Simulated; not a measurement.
# TaN: single points about a listed cell

A set of self-consistent runs on TaN under further strains and shifts, swapped elements, other functionals, to map its energy surface near the listed cell.

Computed with an electronic-structure code (DFT PBEsol, scalar-relativistic, plane waves, PAW, unless a step's input says otherwise).

### 1 The system as given

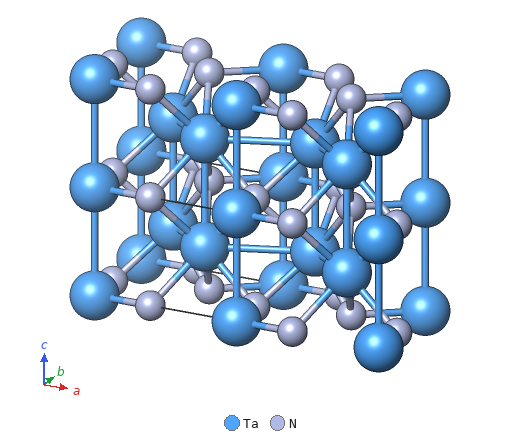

The starting structure, seen slightly off an axis (tantalum blue, nitrogen light blue). 2×1×2 cells are drawn. Atoms on the faces are drawn again on the opposite ones.

As a file:

```
CELL_PARAMETERS angstrom
5.19600 0.00000 0.00000
-2.59800 4.49987 0.00000
0.00000 0.00000 2.91100
ATOMIC_POSITIONS crystal
Ta 0.33333 0.66667 0.50000
Ta 0.66667 0.33333 0.50000
Ta 0.00000 0.00000 0.00000
N 0.39285 0.00000 0.00000
N 0.60715 0.60715 0.00000
N 0.00000 0.39285 0.00000
```

The structure comes from the Crystallography Open Database.

### 2 One element swapped, cell strained: N → As, first probe

What differs from the listed cell: As takes all sites of N, and lengths are scaled by 1.120 as a first guess of the size; strain xx, yy, zz, yz, xz, xy = +2.3, +2.3, +2.3, +0.0, +0.0, +0.0 %.

Contents of input.yaml:

```yaml
crystal:
  lattice:
    - [5.9527591536, 0.0, 0.0]
    - [-2.9763795768, 5.1552406497, 0.0]
    - [0.0, 0.0, 3.3349651665]
  atoms:
    - { symbol: Ta, position: [0.3333333333, 0.6666666667, 0.5] }
    - { symbol: Ta, position: [0.6666666667, 0.3333333333, 0.5] }
    - { symbol: Ta, position: [0.0, 0.0, 0.0] }
    - { symbol: As, position: [0.39285, 0.0, 0.0] }
    - { symbol: As, position: [0.60715, 0.60715, 0.0] }
    - { symbol: As, position: [0.0, 0.39285, 0.0] }
basis:
  ecutwfc: 420
kpoints:
  mp_grid: { grid: [6, 6, 6] }
hamiltonian:
  xc: pbesol
scf:
  occupations: { method: gaussian, width: 0.1 }
output:
  forces: true
  stress: true
  eigenvalues: true
```

Standard output:

```text
Warning: RAYON_NUM_THREADS=1 ignored (pool sized by the plan → 1); use --threads N
Engine: dft, x86_64-unknown-linux-gnu
Pseudopotentials: kind: paw
Pseudopotential: Ta, paw, valence charge 13, recommended cutoff 420 eV (normal), Ta.paw
Pseudopotential: As, paw, valence charge 15, recommended cutoff 420 eV (normal), As.paw
Functional definition: PBEsol
  exchange = pbesol_x
  correlation = pbesol_c
Crystal: 6 atoms, lattice volume = 102.343 Å³
Basis set: ecut = 420 eV, 2003 PW (Γ), exchange–correlation on 80×80×48 points (8 copies of the dense FFT grid, shifted against one another)
Bands: 51, of which v1, the nominal top of the filled ones, is band 42 counted from 1 (41 counted from 0)
Symmetry: 12 space group operations
Space group: P-62m (ITA 189), of the structure as read, at distance tolerance 4.7e-5 Å
k-points: 28 of 216 (time reversal used)
Non-local potential: Ta, projectors of the file, l = 0: 3, l = 1: 2, l = 2: 2, l = 3: 1
Non-local potential: As, projectors of the file, l = 0: 2, l = 1: 2, l = 2: 3, l = 3: 1
PAW form: soft (Blöchl's): semilocal exchange-correlation on the pseudo side does not see the compensation charge
PAW frozen core: Ta, regenerated for the run's functional, and the local potential with it (the file was generated under x = pbe(κ = 0.804, μ = 0.2195149727645171), c = pbe(β = 0.06672455060314922))
PAW frozen core: As, regenerated for the run's functional, and the local potential with it (the file was generated under x = pbe(κ = 0.804, μ = 0.2195149727645171), c = pbe(β = 0.06672455060314922))
PAW one-centre angular grid: Ta, 590 points (default); XC on 64 Gauss nodes
PAW one-centre angular grid: As, 590 points (default); XC on 64 Gauss nodes
Initial density: superposition of atomic densities (neutral atoms: chi_scale 0, normalization atom), corrected by the library's trained network
Initial wavefunctions: pseudopotential atomic-orbital guess
Functional: x = pbesol(κ = 0.804, μ = 0.12345679012345678), c = pbesol(β = 0.046)
SCF iter   1: F=—  HF=-43856.977296 eV  |F-HF|=—  |Δ(HF+E_count)|=         —  Δρ=6.16e-3  dr2=3.45e-2  ethr=1.77e-3  ⟨swp⟩=5.9  Hψ=5485  notcnv=0
preconditioner: auto → Kerker (q_TF=auto, 2.640 Å⁻¹)  [metal: Δε(μ)=0.098 eV  Ē_g=7.526 eV  σ=0.100 eV  W_gap=0.50  n_scr=32 (ndim 8)  ℏωp=20.1 eV  f_vac=0.000  D(μ)=2.00/eV (n_scr^D=6)]
SCF iter   2: F=—  HF=-43856.971472 eV  |F-HF|=—  |Δ(HF+E_count)|=   5.82e-3  Δρ=3.67e-3  dr2=1.30e-2  ethr=4.11e-5  ⟨swp⟩=1.0  Hψ=1652  notcnv=0
SCF iter   3: F=—  HF=-43856.969124 eV  |F-HF|=—  |Δ(HF+E_count)|=   2.35e-3  Δρ=4.74e-4  dr2=2.68e-4  ethr=1.55e-5  ⟨swp⟩=2.0  Hψ=1722  notcnv=0
SCF iter   4: F=—  HF=-43856.969057 eV  |F-HF|=—  |Δ(HF+E_count)|=   6.76e-5  Δρ=2.42e-4  dr2=7.37e-5  ethr=3.20e-7  ⟨swp⟩=2.0  Hψ=2430  notcnv=0
SCF iter   5: F=—  HF=-43856.969043 eV  |F-HF|=—  |Δ(HF+E_count)|=   1.32e-5  Δρ=6.89e-5  dr2=8.58e-6  ethr=8.78e-8  ⟨swp⟩=2.0  Hψ=2444  notcnv=0
SCF iter   6: F=—  HF=-43856.969039 eV  |F-HF|=—  |Δ(HF+E_count)|=   4.29e-6  Δρ=1.62e-5  dr2=5.02e-7  ethr=1.02e-8  ⟨swp⟩=2.0  Hψ=2456  notcnv=0
SCF iter   7: F=-43856.969039 eV  HF=-43856.969039 eV  |F-HF|=9.27e-9  |Δ(HF+E_count)|=   1.73e-7  Δρ=3.28e-6  dr2=1.32e-8  ethr=1.19e-10  ⟨swp⟩=8.5  Hψ=5733  notcnv=0
SCF 1 converged in 7 iterations: F = -43856.969039 eV  dr2 = 1.32e-8
SCF converged after 7 iterations
Free energy (F): -43856.969039 eV
Harris-Foulkes:  -43856.969039 eV  (|F-HF|=9.27e-9)
Internal energy: -43856.958785 eV  (E = F + TS)
E sigma→0 (E₀):  -43856.963912 eV
Entropy (-TS):   -0.010253 eV (-1.709 meV/atom)
Fermi energy:    17.536253 eV
--- Per-component energies (eV) ---
  E_band       = -809.196258
  E_kinetic    = 1438.094653
  E_local      = -6544.067427  (includes V_loc(G=0)·N_el)
  E_nonlocal   = -1947.574851
  E_hartree    = 3382.671401
  E_xc         = -898.497581
  E_vxc        = -864.210023  (∫ρ·V_xc dr)
  E_paw        = -30200.316216  (= ΣΔE_a)
  E_vpaw       = 343.211747  (= ΣTr[D̂ρ^β])
  E_aug_tail   = 0.000455  (compensation charges beyond the density's cutoff)
  E_ewald      = -9090.809445
  E_core_change = 3.540225  (= ΣΔE_core)
  E_smearing   = -0.010253  (= −TS)
  E_closure    = 0.000000  (closes the sum)
  Σ components = -43856.969039   (vs F -43856.969039, Δ=0.00e0)
--- Forces (eV/Å), atoms counted from 1 ---
  atom   1  Ta     0.00000000     0.00000000     0.00000000
  atom   2  Ta    -0.00000000     0.00000000     0.00000000
  atom   3  Ta     0.00000000     0.00000000     0.00000000
  atom   4  As     0.57224315     0.00000000     0.00000000
  atom   5  As    -0.28612158    -0.49557711     0.00000000
  atom   6  As    -0.28612158     0.49557711     0.00000000
  max |Σ_I F_I| component: 5.55e-17 eV/Å
--- Stress (GPa, compression-positive) ---
       30.601803       0.000000       0.000000
        0.000000      30.601803       0.000000
        0.000000       0.000000      16.822956
  P = ⅓ Tr σ = 26.0089 GPa (260.089 kbar)
--- Band table (eV; the first three rows and the last of 28) ---
  k-point 0: bands = ["-50.9417", "-50.9340", "-50.5893", "-18.5874", "-18.5002", "-18.5002", "-18.3807", "-18.3807", "-18.3597", "-18.3567", "-18.3567", "-18.3561", "-18.3414", "-18.3407", "-18.3407", "-18.3268", "-18.3165", "-18.3165", "-17.6226", "-17.6226", "-17.5214", "-17.5212", "-17.5212", "-17.3069", "-17.1610", "-17.1610", "-16.9487", "2.7213", "5.8745", "5.8745", "9.3088", "12.1546", "12.1546", "12.3149", "14.0822", "14.0822", "14.4475", "14.4475", "15.2284", "15.9507", "16.8048", "17.2592", "17.2592", "17.7505", "17.7505", "18.6399", "19.2062", "19.2062", "19.3733", "19.3733", "21.5646"]
  k-point 1: bands = ["-50.9396", "-50.9321", "-50.5878", "-18.5608", "-18.4887", "-18.4887", "-18.4278", "-18.4278", "-18.3927", "-18.3487", "-18.3487", "-18.3462", "-18.3378", "-18.3378", "-18.3328", "-18.3302", "-18.3218", "-18.3218", "-17.6055", "-17.6055", "-17.5703", "-17.4788", "-17.4788", "-17.3946", "-17.1643", "-17.1643", "-16.9914", "3.1452", "5.8821", "5.8821", "9.9763", "11.9490", "11.9490", "12.6320", "13.5122", "13.5122", "13.7202", "14.5187", "14.5187", "16.3591", "16.3591", "16.5842", "17.6117", "18.6595", "18.6595", "18.8918", "18.9157", "18.9157", "20.1360", "20.1360", "21.8561"]
  k-point 2: bands = ["-50.9354", "-50.9284", "-50.5848", "-18.5013", "-18.5013", "-18.4873", "-18.4629", "-18.4629", "-18.4402", "-18.3461", "-18.3441", "-18.3441", "-18.3385", "-18.3378", "-18.3378", "-18.3277", "-18.3275", "-18.3275", "-17.6598", "-17.5827", "-17.5827", "-17.5792", "-17.3920", "-17.3920", "-17.1726", "-17.1726", "-17.0757", "4.2021", "5.8858", "5.8858", "10.9381", "11.5766", "11.5766", "11.6625", "12.5891", "12.5891", "14.1224", "14.6824", "14.6824", "16.0265", "16.0265", "18.3282", "18.5406", "18.5406", "18.7821", "19.1128", "19.1128", "19.4600", "20.1952", "20.1952", "21.7233"]
  k-point 27: bands = ["-50.9299", "-50.9299", "-50.5832", "-18.5217", "-18.5029", "-18.5029", "-18.4701", "-18.4701", "-18.3779", "-18.3779", "-18.3665", "-18.3488", "-18.3329", "-18.3289", "-18.3289", "-18.3258", "-18.3257", "-18.3257", "-17.7146", "-17.7146", "-17.5883", "-17.4557", "-17.4557", "-17.3378", "-17.1598", "-17.1598", "-17.1136", "5.4390", "5.6374", "5.6374", "10.7613", "10.7613", "11.8985", "11.8985", "12.1056", "12.6547", "13.0707", "15.4502", "15.4502", "15.7589", "15.7589", "15.7627", "18.8152", "19.2453", "19.2453", "19.7473", "19.7473", "19.9659", "19.9659", "20.6177", "22.1903"]
```

It took 13 s on 1 thread of an x86-64 CPU, shared host; peak memory 0.47 GiB.

### 3 Substitution of an element, cell strained: N → As

Changes to input.yaml since step 2:

```diff
@@ -15,3 +15,3 @@
 kpoints:
-  mp_grid: { grid: [6, 6, 6] }
+  mp_grid: { grid: [9, 9, 10] }
 hamiltonian:
@@ -24 +24,2 @@
   eigenvalues: true
+  populations: true
```

Standard output:

```text
Warning: RAYON_NUM_THREADS=1 ignored (pool sized by the plan → 1); use --threads N
[... 7 set-up lines as earlier in the session ...]
Crystal: 6 atoms, lattice volume = 102.343 Å³
Basis set: ecut = 420 eV, 2003 PW (Γ), exchange–correlation on 80×80×48 points (8 copies of the dense FFT grid, shifted against one another)
Bands: 51, of which v1, the nominal top of the filled ones, is band 42 counted from 1 (41 counted from 0)
[... 2 set-up lines as earlier in the session ...]
k-points: 72 of 810 (time reversal used)
[... 10 set-up lines as earlier in the session ...]
SCF iter   1: F=—  HF=-43856.981713 eV  |F-HF|=—  |Δ(HF+E_count)|=         —  Δρ=6.24e-3  dr2=3.68e-2  ethr=1.77e-3  ⟨swp⟩=5.9  Hψ=13964  notcnv=0
preconditioner: auto → Kerker (q_TF=auto, 2.640 Å⁻¹)  [metal: Δε(μ)=0.008 eV  Ē_g=7.520 eV  σ=0.100 eV  W_gap=0.05  n_scr=32 (ndim 8)  ℏωp=20.1 eV  f_vac=0.000  D(μ)=2.06/eV (n_scr^D=8)]
SCF iter   2: F=—  HF=-43856.975435 eV  |F-HF|=—  |Δ(HF+E_count)|=   6.28e-3  Δρ=3.71e-3  dr2=1.39e-2  ethr=4.39e-5  ⟨swp⟩=1.0  Hψ=4248  notcnv=0
SCF iter   3: F=—  HF=-43856.972888 eV  |F-HF|=—  |Δ(HF+E_count)|=   2.55e-3  Δρ=4.65e-4  dr2=2.37e-4  ethr=1.66e-5  ⟨swp⟩=2.0  Hψ=4450  notcnv=0
SCF iter   4: F=—  HF=-43856.972834 eV  |F-HF|=—  |Δ(HF+E_count)|=   5.36e-5  Δρ=2.26e-4  dr2=6.07e-5  ethr=2.82e-7  ⟨swp⟩=2.0  Hψ=6197  notcnv=0
SCF iter   5: F=—  HF=-43856.972828 eV  |F-HF|=—  |Δ(HF+E_count)|=   5.64e-6  Δρ=6.67e-5  dr2=8.08e-6  ethr=7.22e-8  ⟨swp⟩=2.0  Hψ=6306  notcnv=0
SCF iter   6: F=—  HF=-43856.972824 eV  |F-HF|=—  |Δ(HF+E_count)|=   4.08e-6  Δρ=1.69e-5  dr2=5.69e-7  ethr=9.62e-9  ⟨swp⟩=2.0  Hψ=6334  notcnv=0
SCF iter   7: F=-43856.972824 eV  HF=-43856.972824 eV  |F-HF|=1.18e-8  |Δ(HF+E_count)|=   2.03e-7  Δρ=3.63e-6  dr2=1.71e-8  ethr=1.19e-10  ⟨swp⟩=8.5  Hψ=14758  notcnv=0
SCF 1 converged in 7 iterations: F = -43856.972824 eV  dr2 = 1.71e-8
SCF converged after 7 iterations
Free energy (F): -43856.972824 eV
Harris-Foulkes:  -43856.972824 eV  (|F-HF|=1.18e-8)
Internal energy: -43856.962607 eV  (E = F + TS)
E sigma→0 (E₀):  -43856.967715 eV
Entropy (-TS):   -0.010217 eV (-1.703 meV/atom)
Fermi energy:    17.543745 eV
--- Per-component energies (eV) ---
  E_band       = -809.093180
  E_kinetic    = 1438.087569
  E_local      = -6544.159286  (includes V_loc(G=0)·N_el)
  E_nonlocal   = -1947.584875
  E_hartree    = 3382.782724
  E_xc         = -898.498416
  E_vxc        = -864.211379  (∫ρ·V_xc dr)
  E_paw        = -30200.321559  (= ΣΔE_a)
  E_vpaw       = 343.201289  (= ΣTr[D̂ρ^β])
  E_aug_tail   = 0.000455  (compensation charges beyond the density's cutoff)
  E_ewald      = -9090.809445
  E_core_change = 3.540225  (= ΣΔE_core)
  E_smearing   = -0.010217  (= −TS)
  E_closure    = 0.000000  (closes the sum)
  Σ components = -43856.972824   (vs F -43856.972824, Δ=0.00e0)
--- Forces (eV/Å), atoms counted from 1 ---
  atom   1  Ta     0.00000000     0.00000000     0.00000000
  atom   2  Ta     0.00000000     0.00000000     0.00000000
  atom   3  Ta    -0.00000000     0.00000000     0.00000000
  atom   4  As     0.57951378     0.00000000     0.00000000
  atom   5  As    -0.28975689    -0.50187365     0.00000000
  atom   6  As    -0.28975689     0.50187365     0.00000000
  max |Σ_I F_I| component: 0.00e0 eV/Å
--- Stress (GPa, compression-positive) ---
       30.288037       0.000000       0.000000
        0.000000      30.288037       0.000000
        0.000000       0.000000      17.453967
  P = ⅓ Tr σ = 26.0100 GPa (260.100 kbar)
--- Band table (eV; the first three rows and the last of 72) ---
  k-point 0: bands = ["-50.9418", "-50.9340", "-50.5959", "-18.5832", "-18.4971", "-18.4971", "-18.3768", "-18.3768", "-18.3553", "-18.3528", "-18.3528", "-18.3522", "-18.3372", "-18.3370", "-18.3370", "-18.3230", "-18.3121", "-18.3121", "-17.6248", "-17.6248", "-17.5237", "-17.5237", "-17.5162", "-17.3018", "-17.1649", "-17.1649", "-16.9577", "2.7243", "5.8767", "5.8767", "9.3153", "12.1559", "12.1559", "12.3165", "14.0841", "14.0841", "14.4475", "14.4475", "15.2274", "15.9452", "16.8065", "17.2601", "17.2601", "17.7500", "17.7500", "18.6416", "19.2028", "19.2028", "19.3723", "19.3723", "21.5644"]
  k-point 1: bands = ["-50.9410", "-50.9333", "-50.5954", "-18.5736", "-18.4927", "-18.4927", "-18.3973", "-18.3973", "-18.3721", "-18.3480", "-18.3480", "-18.3451", "-18.3355", "-18.3355", "-18.3328", "-18.3241", "-18.3143", "-18.3143", "-17.6174", "-17.6174", "-17.5351", "-17.5078", "-17.5078", "-17.3350", "-17.1661", "-17.1661", "-16.9740", "2.8807", "5.8801", "5.8801", "9.5608", "12.0818", "12.0818", "12.4689", "13.7964", "13.7964", "14.5040", "14.5527", "14.5527", "16.1670", "16.6419", "16.6419", "17.2078", "18.4187", "18.4187", "18.7353", "18.9664", "18.9664", "19.7617", "19.7617", "21.6707"]
  k-point 2: bands = ["-50.9389", "-50.9315", "-50.5938", "-18.5452", "-18.4811", "-18.4811", "-18.4392", "-18.4392", "-18.3980", "-18.3434", "-18.3434", "-18.3403", "-18.3336", "-18.3336", "-18.3282", "-18.3269", "-18.3191", "-18.3191", "-17.6026", "-17.6026", "-17.5830", "-17.4643", "-17.4643", "-17.4237", "-17.1696", "-17.1696", "-17.0166", "3.3242", "5.8866", "5.8866", "10.2612", "11.8685", "11.8685", "12.5533", "13.3524", "13.3524", "13.4997", "14.4932", "14.4932", "16.2834", "16.2834", "16.8534", "17.8267", "18.5955", "18.5955", "18.9955", "19.0166", "19.0166", "20.2661", "20.2661", "21.9802"]
  k-point 71: bands = ["-50.9300", "-50.9300", "-50.5899", "-18.5185", "-18.4994", "-18.4994", "-18.4667", "-18.4667", "-18.3740", "-18.3740", "-18.3625", "-18.3450", "-18.3291", "-18.3250", "-18.3250", "-18.3215", "-18.3214", "-18.3214", "-17.7098", "-17.7098", "-17.5904", "-17.4574", "-17.4574", "-17.3394", "-17.1637", "-17.1637", "-17.1225", "5.4420", "5.6410", "5.6410", "10.7605", "10.7605", "11.9020", "11.9020", "12.1045", "12.6568", "13.0746", "15.4530", "15.4530", "15.7552", "15.7552", "15.7598", "18.8126", "19.2413", "19.2413", "19.7474", "19.7474", "19.9711", "19.9711", "20.6177", "22.1838"]
--- Löwdin populations: 6 sites ---
  site symbol       q [e]
     0     Ta     12.8052
     1     Ta     12.8052
     2     Ta     12.7957
     3     As     15.0713
     4     As     15.0713
     5     As     15.0713
  spilling = 0.004525 (of n_electrons = 84.000000)
```

Run time: 36 s. Hardware: 1 thread of an x86-64 CPU, shared host; peak memory 0.59 GiB.

Site by site:

```
atom  Löwdin electrons
 Ta1             12.81
 Ta2             12.81
 Ta3             12.80
 As4             15.07
 As5             15.07
 As6             15.07
```

The Löwdin counts miss 0.38 of the 84 electrons, which the atomic orbitals do not span, so they are no charges.

[end of part 1 of 2]
